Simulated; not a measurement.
## Run report: Ga3O5 (charge +1), geometry relaxation (part 1 of 4)

System: Ga3O5 (defect cell, 40 atoms in the cell, total charge +1).
Method: DFT PBE, scalar-relativistic, plane waves, PAW, no spin polarisation.

The structure derives from a Materials Project entry. It belongs to a series of runs on one base structure; here: O on a Ga site (c), charge +1, atoms relaxed at the host's cell.

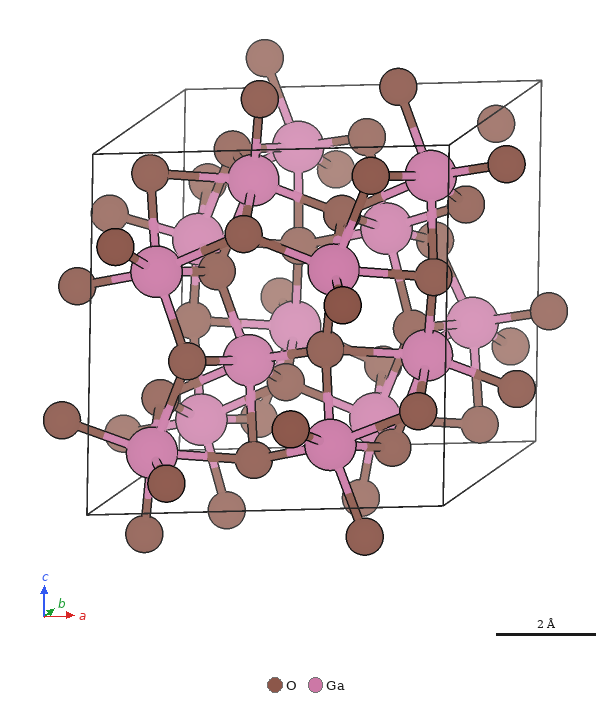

**Figure 1.** The starting structure (ball-and-stick view of the cell of the calculation, seen slightly off an axis; bonded neighbours outside the cell are drawn too). An atom can appear more than once, as a periodic image.

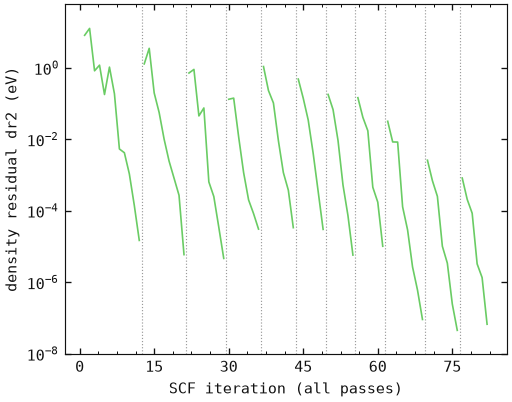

**Figure 2.** Convergence of the self-consistent field: density residual dr2 against the SCF iteration. The dotted lines part the SCF passes of the relaxation: geometry steps, rejected trials and re-solves on a re-selected basis. The 11 passes take 6 to 12 iterations each, 82 in all.

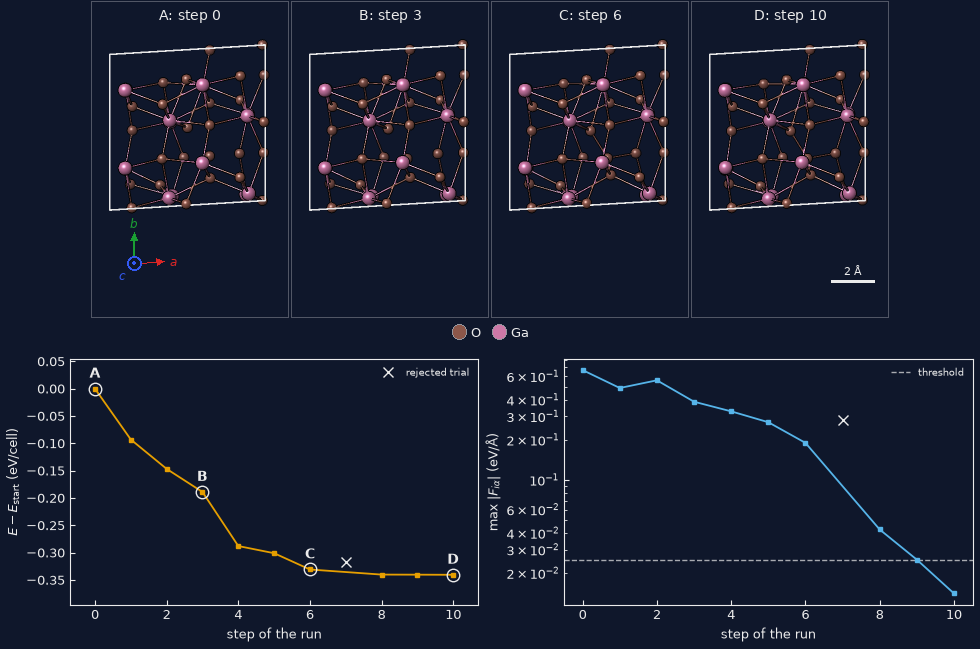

**Figure 3.** Frames of the relaxation (ball-and-stick view of the cell of the calculation (origin shifted), along the c axis) above the curves, on which the letters mark them (the first geometry is step 0 here and step 1 in the log).

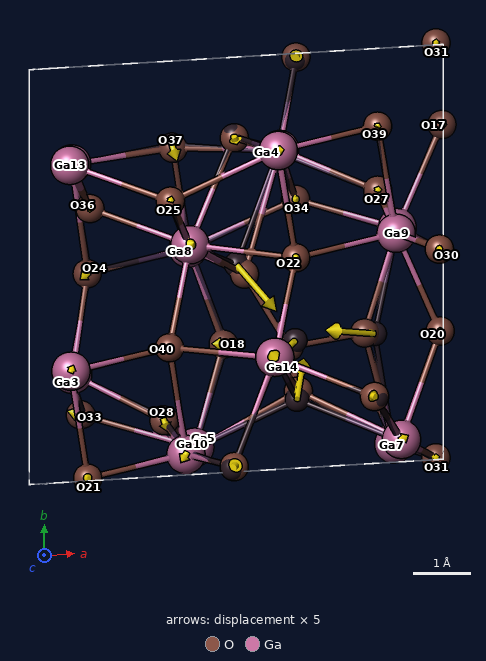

**Figure 4.** Start (faint) and end (solid) with the displacements as yellow arrows, magnified 5 times (ball-and-stick view of the cell of the calculation (origin shifted), along the c axis). After 10 geometry steps the energy has fallen by 0.340 eV per cell of the calculation. Largest force component: 0.67 eV/Å at the start, 0.014 eV/Å at the end. The line search rejected the trial step at point 7 (counted from 0) and went back. The largest moves, 0.23 Å, are those of O32, O35 and O38. By element the largest moves are O 0.23 Å, Ga 0.06 Å. The cell stays as it was. Distances before and after: O1–O32 1.713 → 1.533 Å, Ga14–O35 2.143 → 2.315 Å, Ga10–O35 2.171 → 2.321 Å, Ga6–O38 2.018 → 2.125 Å. Among the angles that change: Ga7–O35–Ga10 130.0° → 120.4°, O18–Ga11–O32 90.4° → 83.9°, O22–Ga14–O35 87.7° → 82.1°. (Atoms are counted from 1 in the order of the input.)

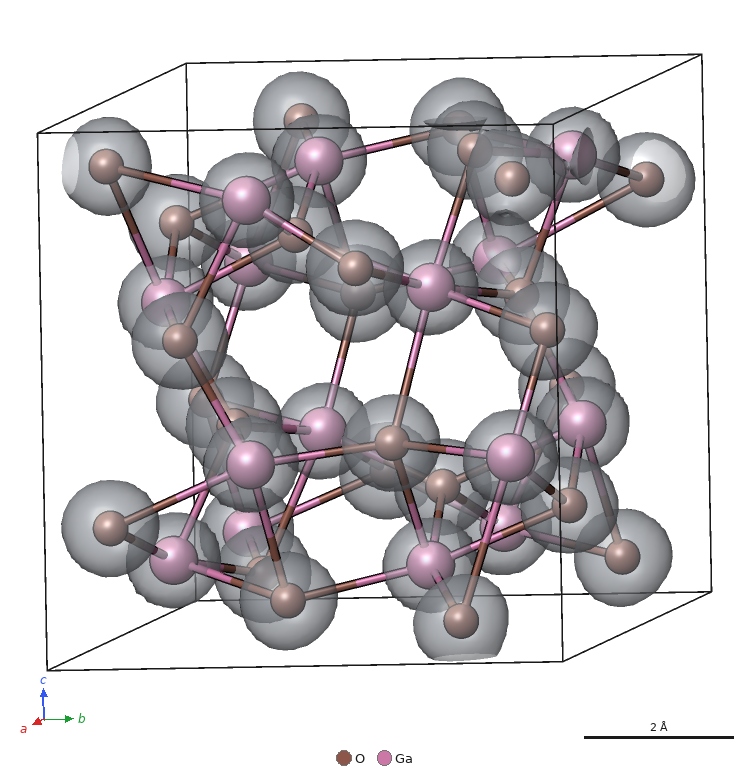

**Figure 5.** Isosurface of the valence pseudo-density at 1.5 e/Å³ (grey), seen slightly off an axis. Sticks mark near contacts. The outline is the calculation cell. At this value the density breaks into separate islands; it holds about 65 % of the electrons treated as valence (semicore included). It is pinched off along the Ga–O (1.85 Å), Ga–O (1.93 Å), Ga–O (1.99 Å) and Ga–O (2.04 Å) contacts. On the grid the lowest density along these lines, outside the cores, is 0.8 e/Å³ (Ga–O, 1.85 Å), 0.68 e/Å³ (Ga–O, 1.93 Å), 0.59 e/Å³ (Ga–O, 1.99 Å) and 0.53 e/Å³ (Ga–O, 2.04 Å). The fields are those of the smooth PAW valence density.

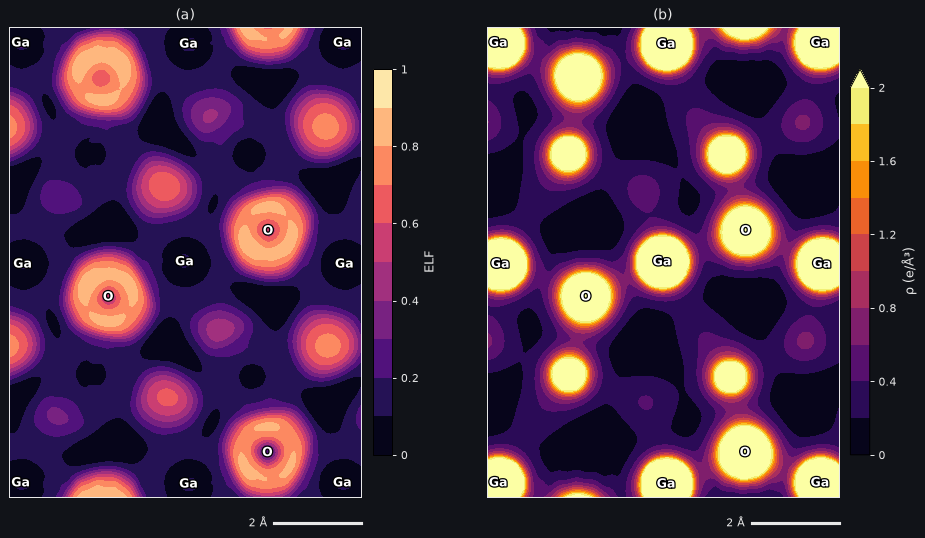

**Figure 6.** (a) ELF; (b) valence charge density (pseudo) on the (101) plane of the calculation cell. The section cuts through Ga and O sites. Ga–O (1.88 Å): the density is about 0.76 e/Å³ at the midpoint; the ELF is about 0.40 at the midpoint. Ga–O (1.94 Å): the density is about 0.67 e/Å³ at the midpoint; the ELF is about 0.35 at the midpoint. Ga–O (2.05 Å): ρ is about 0.52 e/Å³ halfway; the ELF is about 0.30 at the midpoint. Ga–O (2.05 Å): the density is about 0.52 e/Å³ at the midpoint; the ELF is about 0.30 at the midpoint. Ga–O (2.12 Å): ρ is about 0.45 e/Å³ halfway; the ELF is about 0.25 at the midpoint. Away from the nuclei the density in this plane falls to 0.05 e/Å³ at its lowest.

The input and output of the run follow.

### Input
```yaml
crystal:
  lattice:
    - [-5.0576143766, -2.9200150218, 4.5408731704]
    - [5.0576143766, -2.9200150218, 4.5408731704]
    - [0.0, 5.8400300436, 4.5408731704]
  atoms:
    - { symbol: O, position: [0.9001184968, 0.9001184968, 0.9001184968] }
    - { symbol: Ga, position: [0.3599498287, 0.3566872765, 0.8550242592] }
    - { symbol: Ga, position: [0.3566872765, 0.8550242592, 0.3599498287] }
    - { symbol: Ga, position: [0.8550242592, 0.3599498287, 0.3566872765] }
    - { symbol: Ga, position: [0.6590447945, 0.6590447945, 0.6590447945] }
    - { symbol: Ga, position: [0.1451284658, 0.1521294565, 0.6434034715] }
    - { symbol: Ga, position: [0.1521294565, 0.6434034715, 0.1451284658] }
    - { symbol: Ga, position: [0.6434034715, 0.1451284658, 0.1521294565] }
    - { symbol: Ga, position: [0.1432292445, 0.1432292445, 0.1432292445] }
    - { symbol: Ga, position: [0.639500808, 0.6467530327, 0.1354689558] }
    - { symbol: Ga, position: [0.6467530327, 0.1354689558, 0.639500808] }
    - { symbol: Ga, position: [0.1354689558, 0.639500808, 0.6467530327] }
    - { symbol: Ga, position: [0.3559392019, 0.3559392019, 0.3559392019] }
    - { symbol: Ga, position: [0.8539425882, 0.85819834, 0.3569173845] }
    - { symbol: Ga, position: [0.85819834, 0.3569173845, 0.8539425882] }
    - { symbol: Ga, position: [0.3569173845, 0.8539425882, 0.85819834] }
    - { symbol: O, position: [0.2509023293, 0.3991561977, 0.5977573622] }
    - { symbol: O, position: [0.7337734937, 0.9011412146, 0.5805136968] }
    - { symbol: O, position: [0.7513574218, 0.4023315485, 0.0954256698] }
    - { symbol: O, position: [0.2473498266, 0.9002921645, 0.0986911401] }
    - { symbol: O, position: [0.3991561977, 0.5977573622, 0.2509023293] }
    - { symbol: O, position: [0.9002921645, 0.0986911401, 0.2473498266] }
    - { symbol: O, position: [0.9011412146, 0.5805136968, 0.7337734937] }
    - { symbol: O, position: [0.4023315485, 0.0954256698, 0.7513574218] }
    - { symbol: O, position: [0.5977573622, 0.2509023293, 0.3991561977] }
    - { symbol: O, position: [0.0954256698, 0.7513574218, 0.4023315485] }
    - { symbol: O, position: [0.0986911401, 0.2473498266, 0.9002921645] }
    - { symbol: O, position: [0.5805136968, 0.7337734937, 0.9011412146] }
    - { symbol: O, position: [0.7496297259, 0.6022111971, 0.390044181] }
    - { symbol: O, position: [0.2494419373, 0.0978887792, 0.4021675725] }
    - { symbol: O, position: [0.2400668292, 0.5936839964, 0.9006536949] }
    - { symbol: O, position: [0.7575639698, 0.0919949876, 0.9045254579] }
    - { symbol: O, position: [0.390044181, 0.7496297259, 0.6022111971] }
    - { symbol: O, position: [0.9006536949, 0.2400668292, 0.5936839964] }
    - { symbol: O, position: [0.9045254579, 0.7575639698, 0.0919949876] }
    - { symbol: O, position: [0.4021675725, 0.2494419373, 0.0978887792] }
    - { symbol: O, position: [0.6022111971, 0.390044181, 0.7496297259] }
    - { symbol: O, position: [0.0919949876, 0.9045254579, 0.7575639698] }
    - { symbol: O, position: [0.0978887792, 0.4021675725, 0.2494419373] }
    - { symbol: O, position: [0.5936839964, 0.9006536949, 0.2400668292] }
  host:
    lattice:
      - [2.5288071883, 1.4600075109, 4.5408731704]
      - [-2.5288071883, 1.4600075109, 4.5408731704]
      - [0.0, -2.9200150218, 4.5408731704]
    atoms:
      - { symbol: Ga, position: [0.8558438243, 0.8558438243, 0.8558438243] }
      - { symbol: Ga, position: [0.6441561757, 0.6441561757, 0.6441561757] }
      - { symbol: Ga, position: [0.1441561757, 0.1441561757, 0.1441561757] }
      - { symbol: Ga, position: [0.3558438243, 0.3558438243, 0.3558438243] }
      - { symbol: O, position: [0.75, 0.4468728987, 0.0531271013] }
      - { symbol: O, position: [0.4468728987, 0.0531271013, 0.75] }
      - { symbol: O, position: [0.0531271013, 0.75, 0.4468728987] }
      - { symbol: O, position: [0.25, 0.5531271013, 0.9468728987] }
      - { symbol: O, position: [0.9468728987, 0.25, 0.5531271013] }
      - { symbol: O, position: [0.5531271013, 0.9468728987, 0.25] }
total_charge: 1
basis:
  ecutwfc: 420
  xc_grid: 2
kpoints:
  mp_grid: { grid: [2, 2, 2], shift: [0.5, 0.5, 0.5] }
hamiltonian:
  xc: pbe
scf:
  occupations: { method: gaussian, width: 0.01 }
output:
  forces: true
  stress: false
  eigenvalues: true
  charged_corrections:
    defect_position: [0.85584382, 0.85584382, 0.85584382]
    epsilon: [[14.0148, 0.0, 0.0], [0.0, 14.0148, 0.0], [0.0, 0.0, 21.0877]]
  write_density: true
  write_potential: true
  elf: true
  volumetric_format: npy
relax:
  adjacent_minimum: "off"
  f_tol: 0.025
  max_steps: 45
```

Launch command:
```bash
dft run input.yaml --threads 4 --pin off --max-ram 10240MiB --backend cpu --events-out ev --progress --plain --runs-dir out
```

### Log
```
Engine: dft, x86_64-unknown-linux-gnu
Pseudopotentials: kind: paw
Pseudopotential: O, paw, valence charge 6, recommended cutoff 420 eV (normal), O.paw
Pseudopotential: Ga, paw, valence charge 13, recommended cutoff 420 eV (normal), Ga.paw
Functional definition: PBE
  parameter kappa = 0.804
  parameter beta = 0.06672455060314922
  exchange = pbe_x(kappa = kappa, mu = beta*pi^2/3)
  correlation = pbe_c(beta = beta)
Crystal: 40 atoms, lattice volume = 402.366 Å³
Basis set: ecut = 420 eV, 7815 PW (Γ), exchange–correlation on 100×100×100 points (8 copies of the dense FFT grid, shifted against one another)
Bands: 212, of which v1, the nominal top of the filled ones, is band 172 counted from 1 (171 counted from 0)
Symmetry: 3 space group operations
Space group: R3 (ITA 146), of the structure as read, at distance tolerance 7.4e-5 Å
k-points: 2 of 8 (time reversal used)
Non-local potential: O, projectors of the file, l = 0: 2, l = 1: 2, l = 2: 1
Non-local potential: Ga, projectors of the file, l = 0: 2, l = 1: 2, l = 2: 3, l = 3: 1
PAW form: soft (Blöchl's): semilocal exchange-correlation on the pseudo side does not see the compensation charge
PAW one-centre angular grid: O, 110 points (default); XC on 64 Gauss nodes
PAW one-centre angular grid: Ga, 590 points (default); XC on 64 Gauss nodes
Initial density: superposition of atomic densities (neutral atoms scaled as one to the charged cell's electrons: chi_scale 0, normalization atom), corrected by the library's trained network
Initial wavefunctions: pseudopotential atomic-orbital guess
Functional: x = pbe(κ = 0.804, μ = 0.2195149727645171), c = pbe(β = 0.06672455060314922)
SCF iter   1: F=—  HF=-70941.569411 eV  |F-HF|=—  |Δ(HF+E_count)|=         —  Δρ=3.91e-2  dr2=8.09e0  ethr=1.77e-3  ⟨swp⟩=6.0  Hψ=1409  notcnv=0  defer=59
preconditioner: auto → Resta (q_TF=auto, 2.658 Å⁻¹)  ε∞=4.8  [insulator: Δε(μ)=0.783 eV  Ē_g=17.510 eV  σ=0.010 eV  W_gap=1.00  n_scr=134 (ndim 8)  ℏωp=34.3 eV  f_vac=0.016  D(μ)=0.00/eV (n_scr^D=0)  ε∞_Penn≈4.8]
SCF iter   2: F=—  HF=-70941.744595 eV  |F-HF|=—  |Δ(HF+E_count)|=   1.75e-1  Δρ=5.18e-2  dr2=1.26e1  ethr=1.77e-3  ⟨swp⟩=3.0  Hψ=844  notcnv=0  defer=72
SCF iter   3: F=—  HF=-70940.437398 eV  |F-HF|=—  |Δ(HF+E_count)|=    1.31e0  Δρ=1.49e-2  dr2=8.20e-1  ethr=1.77e-3  ⟨swp⟩=3.0  Hψ=850  notcnv=0  defer=66
SCF iter   4: F=—  HF=-70940.369404 eV  |F-HF|=—  |Δ(HF+E_count)|=   6.80e-2  Δρ=1.65e-2  dr2=1.18e0  ethr=2.38e-4  ⟨swp⟩=3.0  Hψ=802  notcnv=0  defer=66
SCF iter   5: F=—  HF=-70940.307901 eV  |F-HF|=—  |Δ(HF+E_count)|=   6.15e-2  Δρ=5.62e-3  dr2=1.78e-1  ethr=2.38e-4  ⟨swp⟩=2.0  Hψ=371  notcnv=0  defer=66
SCF iter   6: F=—  HF=-70940.326846 eV  |F-HF|=—  |Δ(HF+E_count)|=   1.89e-2  Δρ=1.46e-2  dr2=1.04e0  ethr=5.17e-5  ⟨swp⟩=2.5  Hψ=552  notcnv=0  defer=66  recentre
SCF iter   7: F=—  HF=-70940.300406 eV  |F-HF|=—  |Δ(HF+E_count)|=   2.64e-2  Δρ=5.69e-3  dr2=1.87e-1  ethr=5.17e-5  ⟨swp⟩=2.0  Hψ=502  notcnv=0  defer=66
SCF iter   8: F=—  HF=-70940.289578 eV  |F-HF|=—  |Δ(HF+E_count)|=   1.08e-2  Δρ=1.07e-3  dr2=5.32e-3  ethr=5.17e-5  ⟨swp⟩=2.0  Hψ=371  notcnv=0  defer=66
SCF iter   9: F=—  HF=-70940.288773 eV  |F-HF|=—  |Δ(HF+E_count)|=   8.05e-4  Δρ=9.28e-4  dr2=4.18e-3  ethr=1.55e-6  ⟨swp⟩=2.0  Hψ=486  notcnv=0  defer=66
SCF iter  10: F=—  HF=-70940.288667 eV  |F-HF|=—  |Δ(HF+E_count)|=   1.06e-4  Δρ=4.56e-4  dr2=1.07e-3  ethr=1.21e-6  ⟨swp⟩=1.0  Hψ=388  notcnv=0  defer=66
SCF iter  11: F=—  HF=-70940.288656 eV  |F-HF|=—  |Δ(HF+E_count)|=   1.11e-5  Δρ=1.67e-4  dr2=1.40e-4  ethr=3.10e-7  ⟨swp⟩=1.0  Hψ=358  notcnv=0  defer=66
SCF iter  12: F=-70940.288647 eV  HF=-70940.288658 eV  |F-HF|=1.06e-5  |Δ(HF+E_count)|=   2.15e-6  Δρ=5.82e-5  dr2=1.47e-5  ethr=4.54e-9  ⟨swp⟩=17.0  Hψ=3732  notcnv=0
SCF 1 converged in 12 iterations: F = -70940.288647 eV  dr2 = 1.47e-5
  greatest PAW one-centre occupation: 0.998 electrons in one spin orbital (limit 2), on the Ga atom at site 5 (counted from 0), in its partial waves of l = 2
relax step   1: F+E_penalty+E_count = -70940.28864741 eV  Δ(F+E_penalty+E_count) = +0.000e0 eV  max|allowed force component| = 6.689e-1 eV/Å  Δτ_max = 0.0000 Å  (12 SCF iters, dr2 threshold 1.56e-5 eV, accepted)
Initial density: handed on by an earlier stage of this run
Initial wavefunctions: those handed on with the density
iter 1 solved again at ethr=3.79e-4 eV; its pass at ethr=3.10e-3 eV (dr2=1.31e0 eV) is discarded
```

Time and hardware: the PBE relaxation behind this (40 atoms in its input) needed 1.7 min on 4 threads of virtual AMD Turin (Zen 5), with a peak memory of 1.2 GiB. The machine was shared, so the time is rough. The program was a development build.
